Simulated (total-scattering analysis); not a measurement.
# Which pairs make the peaks of G(r)? The case of liquid CuAu₃

Liquid CuAu₃ at 1560 K, in a periodic box of 500 atoms; classical molecular dynamics, EAM universal-3 functions (Foiles, Baskes and Daw, Phys. Rev. B 33, 7983 (1986)). The density is 15.39 g/cm³. All curves are averages over 5.2 ps.

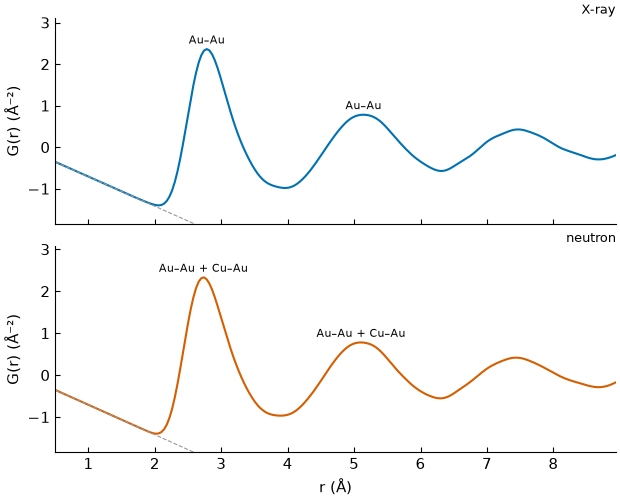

In the X-ray curve the peak at 2.78 Å comes mainly from Au–Au pairs and that at 5.14 Å from Au–Au pairs. In the neutron curve the peak at 2.73 Å comes mainly from Au–Au and Cu–Au pairs together and that at 5.10 Å from Au–Au and Cu–Au pairs together. X-rays bring out Au–Au (79 % of their weight at Q = 0, 57 % for neutrons), neutrons Cu–Au (37 % against 19 %). At small r no two atoms meet, and G(r) follows −4πρ₀r (dashed) with ρ₀ = 0.0566 atoms per Å³. Measured curves are checked by that slope. The curves include the broadening of a measurement up to Q = 20 Å⁻¹ with a Lorch window.

Unless a measurement is named, the values are calculated.

The run (LAMMPS, dynamics of 29056 steps in all, CuAu3, 500 atoms) took 18 s on 1 thread of Arm Neoverse V1, shared host.
